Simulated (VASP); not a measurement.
# Mn3InC: cell size against the level of theory

How close do the usual functionals, with and without dispersion, come to the cell of Mn3InC? The levels: LDA, PBEsol, r2SCAN, r2SCAN + rVV10, optB86b-vdW, rev-vdW-DF2 and vdW-DF-cx. The start is a computed cell from the Materials Project.

Program: VASP 6.6.1. Level of theory: LDA, DFT+U (Mn d 4 eV), spin-polarised from a ferromagnetic start; plane waves and PAW (Mn_pv, In_d, C), in the first sound run; inputs show where later runs differ. Results are calculated unless marked as measured.

**Measured values to reproduce.**

For Mn3InC, cubic antiperovskite (solid-state reaction polycrystal, 300 K), “Absence of first order magnetic transition, a curious case of Mn3InC” (2019, arxiv:1902.06396) gives, by neutron powder diffraction, Rietveld: lattice constant a (cubic a from neutron diffraction) 3.9924 Å [room-temperature value; refined In occupancy only about 0.79; XRD gives a larger a …].

### Step 1. The structure

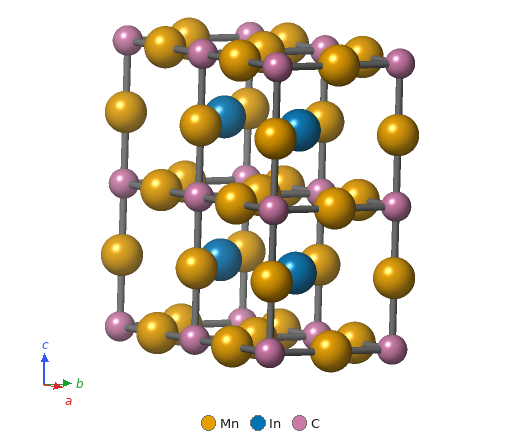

Start, viewed slightly off an axis; manganese orange, indium blue, carbon pink. 2×1×2 cells are drawn. Some periodic images of atoms are drawn too.

Structure file:

```
Mn In C
1.0
     3.94867    0.00000    0.00000
     0.00000    3.94867    0.00000
     0.00000    0.00000    3.94867
Mn In C
3 1 1
Direct
  0.50000 0.00000 0.00000
  0.00000 0.00000 0.50000
  0.00000 0.50000 0.00000
  0.50000 0.50000 0.50000
  0.00000 0.00000 0.00000
```

### Step 2. Magnetic order: ferromagnetic

The properties of a magnet depend on its order, so a few collinear patterns are compared first on the cell as listed, beginning with all moments parallel. LDA, the lowest rung, knows the local density alone. A Hubbard U penalises fractional filling of the localised shell, which semilocal functionals favour.

Input file INCAR:

```
SYSTEM = Mn3InC
PREC = Accurate
ENCUT = 520
EDIFF = 1E-06
NELM = 100
ISMEAR = -1
SIGMA = 0.05
LREAL = .FALSE.
ALGO = Normal
GGA = CA
NBANDS = 44
ISPIN = 2
MAGMOM = 4 4 4 0 0
LDAU = .TRUE.
LDAUTYPE = 2
LDAUL = 2 -1 -1
LDAUU = 4 0 0
LDAUJ = 0 0 0
LDAUPRINT = 1
LASPH = .TRUE.
LMAXMIX = 4
LORBIT = 11
LWAVE = .FALSE.
LCHARG = .FALSE.
KPAR = 8
ISIF = 2
```

Input file POSCAR:

```
Mn3InC
1.0
    3.9486650000      0.0000000000      0.0000000000
    0.0000000000      3.9486650000      0.0000000000
    0.0000000000      0.0000000000      3.9486650000
Mn In C
3 1 1
Direct
    0.5000000000      0.0000000000      0.0000000000
    0.0000000000      0.0000000000      0.5000000000
    0.0000000000      0.5000000000      0.0000000000
    0.5000000000      0.5000000000      0.5000000000
    0.0000000000      0.0000000000      0.0000000000
```

Input file KPOINTS:

```
Automatic mesh
0
Gamma
6 6 6
0 0 0
```

The projector-augmented-wave data sets are Mn_pv, In_d and C (PBE family, release 64).

Command:

```sh
$ mpirun -np 8 vasp_std
```

The log of the run:

```text
[banner, memory and clock lines left out]
running    8 mpi-ranks, on    1 nodes
 distrk:  each k-point on    1 cores,    8 groups
 distr:  one band on    1 cores,    1 groups

 POSCAR found type information on POSCAR MnInC
 POSCAR found :  3 types and       5 ions
|                                                                             |
|           W    W    AA    RRRRR   N    N  II  N    N   GGGG   !!!           |
|           W    W   A  A   R    R  NN   N  II  NN   N  G    G  !!!           |
|           W    W  A    A  R    R  N N  N  II  N N  N  G       !!!           |
|           W WW W  AAAAAA  RRRRR   N  N N  II  N  N N  G  GGG   !            |
|           WW  WW  A    A  R   R   N   NN  II  N   NN  G    G                |
|           W    W  A    A  R    R  N    N  II  N    N   GGGG   !!!           |
|                                                                             |
|     For optimal performance we recommend to set                             |
|       NCORE = 2 up to number-of-cores-per-socket                            |
|     NCORE specifies how many cores store one orbital (NPAR=cpu/NCORE).      |
|     This setting can greatly improve the performance of VASP for DFT.       |
|     The default, NCORE=1 might be grossly inefficient on modern             |
|     multi-core architectures or massively parallel machines. Do your        |
|     Unfortunately you need to use the default for GW and RPA                |
|     calculations (for HF NCORE is supported but not extensively tested      |
|     yet).                                                                   |
|                                                                             |

|                                                                             |
|               ----> ADVICE to this user running VASP <----                  |
|                                                                             |
|     You enforced a specific xc type in the INCAR file but a different       |
|     [... a line on the potential file left out ...]
|     I HOPE YOU KNOW WHAT YOU ARE DOING!                                     |
|                                                                             |

 LDA part: xc-table for (Slater(with rela. corr.)+CA(PZ))
 , standard interpolation
 POSCAR, INCAR and KPOINTS ok, starting setup
 FFT: planning ... GRIDC
 FFT: planning ... GRID_SOFT
 FFT: planning ... GRID
 WAVECAR not read
 entering main loop
       N       E                     dE             d eps       ncg     rms          rms(c)
DAV:   1     0.672286860461E+03    0.67229E+03   -0.29638E+04  3552   0.183E+03
DAV:   2     0.255661586057E+02   -0.64672E+03   -0.60993E+03  3520   0.501E+02
DAV:   3    -0.359366226002E+02   -0.61503E+02   -0.58262E+02  3696   0.162E+02
DAV:   4    -0.383265031751E+02   -0.23899E+01   -0.23648E+01  3876   0.306E+01
DAV:   5    -0.383972596609E+02   -0.70756E-01   -0.70731E-01  4424   0.584E+00    0.303E+01
DAV:   6    -0.339873249596E+02    0.44099E+01   -0.24648E+01  4128   0.498E+01    0.173E+01
DAV:   7    -0.338812264632E+02    0.10610E+00   -0.59959E+00  3812   0.225E+01    0.103E+01
DAV:   8    -0.339063205156E+02   -0.25094E-01   -0.36173E-01  3972   0.299E+00    0.547E+00
DAV:   9    -0.338671817551E+02    0.39139E-01   -0.45964E-02  4196   0.152E+00    0.179E+00
DAV:  10    -0.338651705900E+02    0.20112E-02   -0.67628E-03  4088   0.622E-01    0.666E-01
DAV:  11    -0.338654467558E+02   -0.27617E-03   -0.14936E-03  4052   0.261E-01    0.326E-01
DAV:  12    -0.338654078395E+02    0.38916E-04   -0.15198E-04  4744   0.784E-02    0.144E-01
DAV:  13    -0.338654312674E+02   -0.23428E-04   -0.99845E-05  4316   0.684E-02    0.372E-02
DAV:  14    -0.338654305914E+02    0.67591E-06   -0.11265E-05  3840   0.229E-02    0.128E-02
DAV:  15    -0.338654307540E+02   -0.16252E-06   -0.18566E-06  3244   0.708E-03
   1 F= -.33865431E+02 E0= -.33857394E+02  d E =-.160741E-01  mag=    10.1480
```

The job ended after 28 s (8 MPI ranks of AMD EPYC 7R43, shared host; peak memory 1.6 GiB).

The logs omit lines about the potential files and the build; timing stands in the text.

OUTCAR, selected parts (step 2):

```text
ion  position               nearest neighbor table
   1  0.500  0.000  0.000-   5 1.97   5 1.97   4 2.79   2 2.79   2 2.79   4 2.79   3 2.79   4 2.79
                             4 2.79   2 2.79   3 2.79   3 2.79   2 2.79   3 2.79
   2  0.000  0.000  0.500-   5 1.97   5 1.97   4 2.79   1 2.79   1 2.79   3 2.79   3 2.79   3 2.79
                             4 2.79   3 2.79   1 2.79   4 2.79   1 2.79   4 2.79
   3  0.000  0.500  0.000-   5 1.97   5 1.97   4 2.79   1 2.79   2 2.79   4 2.79   1 2.79   2 2.79
                             2 2.79   2 2.79   1 2.79   4 2.79   4 2.79   1 2.79
   4  0.500  0.500  0.500-   1 2.79   2 2.79   3 2.79   1 2.79   3 2.79   1 2.79   2 2.79   1 2.79
                             2 2.79   3 2.79   3 2.79   2 2.79
   5  0.000  0.000  0.000-   1 1.97   2 1.97   3 1.97   2 1.97   3 1.97   1 1.97

  LATTYP: Found a simple cubic cell.
 ALAT       =     3.9486650000

 Subroutine GETGRP returns: Found 48 space group operations
 (whereof 48 operations were pure point group operations)

The static configuration has the point symmetry O_h .

 Found     20 irreducible k-points:

   k-points           NKPTS =     20   k-points in BZ     NKDIM =     20   number of bands    NBANDS=     44

   dimension x,y,z NGX =    30 NGY =   30 NGZ =   30
   dimension x,y,z NGXF=    60 NGYF=   60 NGZF=   60

   ENCUT  =  520.0 eV  38.22 Ry    6.18 a.u.   7.34  7.34  7.34*2*pi/ulx,y,z

   NELECT =      56.0000    total number of electrons

 k-points in reciprocal lattice and weights: Automatic mesh
   0.00000000  0.00000000  0.00000000       0.005
   0.16666667  0.00000000  0.00000000       0.028
   0.33333333  0.00000000  0.00000000       0.028
   0.50000000  0.00000000  0.00000000       0.014
   0.16666667  0.16666667  0.00000000       0.056
   0.33333333  0.16666667  0.00000000       0.111
   0.50000000  0.16666667  0.00000000       0.056
   0.33333333  0.33333333  0.00000000       0.056
   0.50000000  0.33333333  0.00000000       0.056
[...]
0.50000000  0.50000000  0.33333333       0.028
   0.50000000  0.50000000  0.50000000       0.005

atom =   1  type =  1  l = 2

 onsite density matrix

spin component  1

  0.8940 -0.0000  0.0000 -0.0000 -0.0000
 -0.0000  0.8788 -0.0000  0.0000 -0.0000
  0.0000 -0.0000  0.8708 -0.0000  0.0635
 -0.0000  0.0000 -0.0000  0.8940 -0.0000
 -0.0000 -0.0000  0.0635 -0.0000  0.7975

spin component  2

  0.1781  0.0000 -0.0000  0.0000  0.0000
  0.0000  0.1436  0.0000  0.0000  0.0000
 -0.0000  0.0000  0.1324  0.0000 -0.0722
  0.0000  0.0000  0.0000  0.1781  0.0000
  0.0000  0.0000 -0.0722  0.0000  0.2158

 occupancies and eigenvectors

  o =  0.0907  v =  0.0000  0.0000  0.0000  0.0000  0.0000 -0.0000 -0.0000  0.8660 -0.0000  0.5000      0.0000  0.0000  0.0000  0.0000  0.0000  0.0000  0.0000  0.0000  0.0000  0.0000
  o =  0.1436  v =  0.0000  0.0000  0.0000  0.0000  0.0000 -0.0000  1.0000  0.0000 -0.0000 -0.0000      0.0000  0.0000  0.0000  0.0000  0.0000  0.0000  0.0000  0.0000  0.0000  0.0000
  o =  0.1781  v =  0.0000  0.0000  0.0000  0.0000  0.0000 -1.0000 -0.0000 -0.0000  0.0064  0.0000      0.0000  0.0000  0.0000  0.0000  0.0000  0.0000  0.0000  0.0000  0.0000  0.0000
  o =  0.1781  v =  0.0000  0.0000  0.0000  0.0000  0.0000 -0.0064 -0.0000 -0.0000 -1.0000 -0.0000      0.0000  0.0000  0.0000  0.0000  0.0000  0.0000  0.0000  0.0000  0.0000  0.0000
  o =  0.2575  v =  0.0000  0.0000  0.0000  0.0000  0.0000 -0.0000 -0.0000  0.5000  0.0000 -0.8660      0.0000  0.0000  0.0000  0.0000  0.0000  0.0000  0.0000  0.0000  0.0000  0.0000
  o =  0.7608  v =  0.0000  0.0000  0.5000 -0.0000 -0.8660  0.0000  0.0000  0.0000  0.0000  0.0000      0.0000  0.0000  0.0000  0.0000  0.0000  0.0000  0.0000  0.0000  0.0000  0.0000
  o =  0.8788  v =  0.0000 -1.0000 -0.0000  0.0000 -0.0000  0.0000  0.0000  0.0000  0.0000  0.0000      0.0000  0.0000  0.0000  0.0000  0.0000  0.0000  0.0000  0.0000  0.0000  0.0000
  o =  0.8940  v =  0.0000 -0.0000  0.0000 -1.0000  0.0000  0.0000  0.0000  0.0000  0.0000  0.0000      0.0000  0.0000  0.0000  0.0000  0.0000  0.0000  0.0000  0.0000  0.0000  0.0000
  o =  0.8940  v =  1.0000  0.0000  0.0000  0.0000  0.0000  0.0000  0.0000  0.0000  0.0000  0.0000      0.0000  0.0000  0.0000  0.0000  0.0000  0.0000  0.0000  0.0000  0.0000  0.0000
  o =  0.9075  v =  0.0000  0.0000 -0.8660 -0.0000 -0.5000  0.0000  0.0000  0.0000  0.0000  0.0000      0.0000  0.0000  0.0000  0.0000  0.0000  0.0000  0.0000  0.0000  0.0000  0.0000

atom =   2  type =  1  l = 2

 onsite density matrix

spin component  1

  0.8788 -0.0000  0.0000  0.0000 -0.0000
 -0.0000  0.8940 -0.0000 -0.0000  0.0000
  0.0000 -0.0000  0.7608 -0.0000 -0.0000
  0.0000 -0.0000 -0.0000  0.8940 -0.0000
 -0.0000  0.0000 -0.0000 -0.0000  0.9075

spin component  2

  0.1436  0.0000 -0.0000 -0.0000 -0.0000
  0.0000  0.1781  0.0000  0.0000 -0.0000
 -0.0000  0.0000  0.2575  0.0000 -0.0000
 -0.0000  0.0000  0.0000  0.1781  0.0000
 -0.0000 -0.0000 -0.0000  0.0000  0.0907

 occupancies and eigenvectors

  o =  0.0907  v =  0.0000  0.0000  0.0000  0.0000  0.0000  0.0000  0.0000 -0.0000  0.0000 -1.0000      0.0000  0.0000  0.0000  0.0000  0.0000  0.0000  0.0000  0.0000  0.0000  0.0000
  o =  0.1436  v =  0.0000  0.0000  0.0000  0.0000  0.0000  1.0000  0.0000  0.0000  0.0000  0.0000      0.0000  0.0000  0.0000  0.0000  0.0000  0.0000  0.0000  0.0000  0.0000  0.0000
  o =  0.1781  v =  0.0000  0.0000  0.0000  0.0000  0.0000  0.0000  0.0021  0.0000 -1.0000 -0.0000      0.0000  0.0000  0.0000  0.0000  0.0000  0.0000  0.0000  0.0000  0.0000  0.0000
  o =  0.1781  v =  0.0000  0.0000  0.0000  0.0000  0.0000  0.0000  1.0000 -0.0000  0.0021  0.0000      0.0000  0.0000  0.0000  0.0000  0.0000  0.0000  0.0000  0.0000  0.0000  0.0000
  o =  0.2575  v =  0.0000  0.0000  0.0000  0.0000  0.0000  0.0000 -0.0000 -1.0000 -0.0000  0.0000      0.0000  0.0000  0.0000  0.0000  0.0000  0.0000  0.0000  0.0000  0.0000  0.0000
  o =  0.7608  v =  0.0000 -0.0000  1.0000  0.0000  0.0000  0.0000  0.0000  0.0000  0.0000  0.0000      0.0000  0.0000  0.0000  0.0000  0.0000  0.0000  0.0000  0.0000  0.0000  0.0000
  o =  0.8788  v =  1.0000  0.0000  0.0000  0.0000  0.0000  0.0000  0.0000  0.0000  0.0000  0.0000      0.0000  0.0000  0.0000  0.0000  0.0000  0.0000  0.0000  0.0000  0.0000  0.0000
  o =  0.8940  v =  0.0000  0.9765  0.0000 -0.2155  0.0000  0.0000  0.0000  0.0000  0.0000  0.0000      0.0000  0.0000  0.0000  0.0000  0.0000  0.0000  0.0000  0.0000  0.0000  0.0000
  o =  0.8940  v =  0.0000  0.2155 -0.0000  0.9765  0.0000  0.0000  0.0000  0.0000  0.0000  0.0000      0.0000  0.0000  0.0000  0.0000  0.0000  0.0000  0.0000  0.0000  0.0000  0.0000
  o =  0.9075  v =  0.0000 -0.0000 -0.0000 -0.0000  1.0000  0.0000  0.0000  0.0000  0.0000  0.0000      0.0000  0.0000  0.0000  0.0000  0.0000  0.0000  0.0000  0.0000  0.0000  0.0000

atom =   3  type =  1  l = 2

 onsite density matrix

spin component  1

  0.8940 -0.0000 -0.0000 -0.0000  0.0000
 -0.0000  0.8940 -0.0000  0.0000  0.0000
 -0.0000 -0.0000  0.8708 -0.0000 -0.0635
 -0.0000  0.0000 -0.0000  0.8788  0.0000
  0.0000  0.0000 -0.0635  0.0000  0.7975

spin component  2

  0.1781  0.0000  0.0000  0.0000 -0.0000
  0.0000  0.1781  0.0000  0.0000 -0.0000
  0.0000  0.0000  0.1324  0.0000  0.0722
  0.0000  0.0000  0.0000  0.1436 -0.0000
 -0.0000 -0.0000  0.0722 -0.0000  0.2158

 occupancies and eigenvectors

  o =  0.0907  v =  0.0000  0.0000  0.0000  0.0000  0.0000  0.0000 -0.0000 -0.8660  0.0000  0.5000      0.0000  0.0000  0.0000  0.0000  0.0000  0.0000  0.0000  0.0000  0.0000  0.0000
  o =  0.1436  v =  0.0000  0.0000  0.0000  0.0000  0.0000  0.0000 -0.0000  0.0000  1.0000 -0.0000      0.0000  0.0000  0.0000  0.0000  0.0000  0.0000  0.0000  0.0000  0.0000  0.0000
  o =  0.1781  v =  0.0000  0.0000  0.0000  0.0000  0.0000  0.0000 -1.0000  0.0000 -0.0000  0.0000      0.0000  0.0000  0.0000  0.0000  0.0000  0.0000  0.0000  0.0000  0.0000  0.0000
  o =  0.1781  v =  0.0000  0.0000  0.0000  0.0000  0.0000  1.0000  0.0000  0.0000  0.0000  0.0000      0.0000  0.0000  0.0000  0.0000  0.0000  0.0000  0.0000  0.0000  0.0000  0.0000
  o =  0.2575  v =  0.0000  0.0000  0.0000  0.0000  0.0000  0.0000  0.0000  0.5000 -0.0000  0.8660      0.0000  0.0000  0.0000  0.0000  0.0000  0.0000  0.0000  0.0000  0.0000  0.0000
  o =  0.7608  v =  0.0000  0.0000 -0.5000 -0.0000 -0.8660  0.0000  0.0000  0.0000  0.0000  0.0000      0.0000  0.0000  0.0000  0.0000  0.0000  0.0000  0.0000  0.0000  0.0000  0.0000
  o =  0.8788  v =  0.0000  0.0000  0.0000 -1.0000 -0.0000  0.0000  0.0000  0.0000  0.0000  0.0000      0.0000  0.0000  0.0000  0.0000  0.0000  0.0000  0.0000  0.0000  0.0000  0.0000
  o =  0.8940  v =  1.0000  0.0000  0.0000  0.0000  0.0000  0.0000  0.0000  0.0000  0.0000  0.0000      0.0000  0.0000  0.0000  0.0000  0.0000  0.0000  0.0000  0.0000  0.0000  0.0000
  o =  0.8940  v =  0.0000 -1.0000 -0.0000 -0.0000 -0.0000  0.0000  0.0000  0.0000  0.0000  0.0000      0.0000  0.0000  0.0000  0.0000  0.0000  0.0000  0.0000  0.0000  0.0000  0.0000
  o =  0.9075  v =  0.0000 -0.0000  0.8660  0.0000 -0.5000  0.0000  0.0000  0.0000  0.0000  0.0000      0.0000  0.0000  0.0000  0.0000  0.0000  0.0000  0.0000  0.0000  0.0000  0.0000

 average (electrostatic) potential at core
       1 -64.0578       2 -64.0578       3 -64.0578       4 -90.9521       5 -44.4724

 E-fermi :  10.3922

 spin component 1
 k-point     1 :       0.0000    0.0000    0.0000
  band No.  band energies     occupation
    ...
     29       7.3099      1.00000
     30       7.3460      1.00000
     31       7.6569      1.00000
     32       7.6569      1.00000
     33       7.6569      1.00000
     34      11.8279      0.00000
     35      12.7872      0.00000
     36      12.7872      0.00000
     37      12.7872      0.00000
     38      14.9991      0.00000
    ...

 k-point     2 :       0.1667    0.0000    0.0000
  band No.  band energies     occupation
    ...
     29       7.3106      1.00000
     30       7.3111      1.00000
     31       7.6572      1.00000
     32       8.2303      1.00000
     33       8.2303      1.00000
     34      11.8231      0.00000
     35      12.5909      0.00000
     36      12.9831      0.00000
     37      12.9831      0.00000
     38      15.0758      0.00000
    ...

 k-point     3 :       0.3333    0.0000    0.0000
  band No.  band energies     occupation
    ...
     29       6.9308      1.00000
     30       7.3117      1.00000
     31       7.6577      1.00000
     32       9.1309      1.00000
     33       9.1309      1.00000
     34      11.9532      0.00000
     35      12.4713      0.00000
     36      13.2896      0.00000
     37      13.2896      0.00000
     38      15.3364      0.00000
    ...

 k-point     4 :       0.5000    0.0000    0.0000
  band No.  band energies     occupation
    ...
     29       6.6924      1.00000
     30       7.3120      1.00000
     31       7.6580      1.00000
     32       9.5617      1.00000
     33       9.5617      1.00000
     34      12.0256      0.00000
     35      12.4357      0.00000
     36      13.3699      0.00000
     37      13.3699      0.00000
     38      15.6604      0.00000
    ...

 k-point     5 :       0.1667    0.1667    0.0000
  band No.  band energies     occupation
    ...
     29       7.1587      1.00000
     30       7.5125      1.00000
     31       7.5363      1.00000
     32       8.3240      1.00000
     33       8.7275      1.00000
     34      11.4252      0.00000
     35      12.8087      0.00000
     36      13.0545      0.00000
     37      13.2067      0.00000
     38      15.8604      0.00000
    ...

 k-point     6 :       0.3333    0.1667    0.0000
  band No.  band energies     occupation
    ...
     29       6.8388      1.00000
     30       7.3263      1.00000
     31       7.4292      1.00000
     32       8.8279      1.00000
     33       9.5198      1.00000
     34      11.0126      0.00000
     35      12.9336      0.00000
     36      13.4106      0.00000
     37      13.5984      0.00000
     38      16.4325      0.00000
    ...

  Total        5.1943577      5.1943577      5.1943577      0.0000000      0.0000000      0.0000000
  in kB      135.1735017    135.1735017    135.1735017      0.0000000      0.0000000      0.0000000
  external PRESSURE =     135.1735017 kB  Pullay stress =       0.0000000 kB

  energy-cutoff  :      520.00
  volume of cell :       61.57
      direct lattice vectors                 reciprocal lattice vectors
     3.948665000  0.000000000  0.000000000     0.253250149  0.000000000  0.000000000
     0.000000000  3.948665000  0.000000000     0.000000000  0.253250149  0.000000000
     0.000000000  0.000000000  3.948665000     0.000000000  0.000000000  0.253250149

 POSITION                                       TOTAL-FORCE (eV/Angst)
 -----------------------------------------------------------------------------------
      1.97433      0.00000      0.00000         0.000000      0.000000      0.000000
      0.00000      0.00000      1.97433         0.000000      0.000000      0.000000
      0.00000      1.97433      0.00000         0.000000      0.000000      0.000000
      1.97433      1.97433      1.97433         0.000000      0.000000      0.000000
      0.00000      0.00000      0.00000         0.000000      0.000000      0.000000
 -----------------------------------------------------------------------------------
    total drift:                                0.000000     -0.000000      0.000000

  FREE ENERGIE OF THE ION-ELECTRON SYSTEM (eV)
  ---------------------------------------------------
  free  energy   TOTEN  =       -33.8654307540 eV

  energy  without entropy=      -33.8493566447  energy(sigma->0) =      -33.85739370

 total charge
# of ion       s       p       d       tot
------------------------------------------
    1        0.320   6.367   5.152  11.840
    2        0.320   6.367   5.152  11.840
    3        0.320   6.367   5.152  11.840
    4        0.872   0.989   9.878  11.739
    5        0.866   1.600   0.000   2.466
--------------------------------------------------
tot          2.699  21.690  25.336  49.725

 magnetization (x)
# of ion       s       p       d       tot
------------------------------------------
    1        0.008   0.016   3.480   3.505
    2        0.008   0.016   3.480   3.505
    3        0.008   0.016   3.480   3.505
    4       -0.065  -0.199   0.018  -0.246
    5       -0.032  -0.165   0.000  -0.198
--------------------------------------------------
tot         -0.073  -0.315  10.459  10.071

[... 6 further parts left out ...]
```

The k-mesh is coarse for a metal. A U on the itinerant d states of such a compound is hard to justify; it moves the bands at the Fermi level and favours large moments. The PAW data sets were made with PBE, though LDA sets exist; this is a small mismatch. At this level the cell is under a pressure of 13.5 GPa, so at these settings it is away from equilibrium.

This step gave:

```yaml
scf_cycles: 15
electrons: 56
bands: 44
irreducible_k_points: 20
symmetry_operations: 48
free_energy_toten: -33.87 eV
energy_at_zero_smearing: -33.86 eV
fermi_energy: 10.39 eV
pressure: 13.52 GPa
moment_of_the_cell_from_the_last_line_of_the_log: 10.15 μB
metallic: yes
```

(Part 1 of 9 ends here.)

[Lines on the potential files, build, host, timing and source positions are cut from VASP's logs without a mark.]

[Logs are printed without paths, hosts, clocks, repeated set-up lines and the standing remarks that a program may print on its own settings, such as how far it seeks lower states.]

[Hosts, paths, dates, database ids (printed as entryN), source tags and the programs' standing remarks are cut or masked in the printed files.]

[A measured line is paired with the nearest computed mode of its activity, which favours agreement.]

[In band tables of VASP the shares of atoms and orbitals are scaled to a sum of 1 inside the atoms' spheres.]
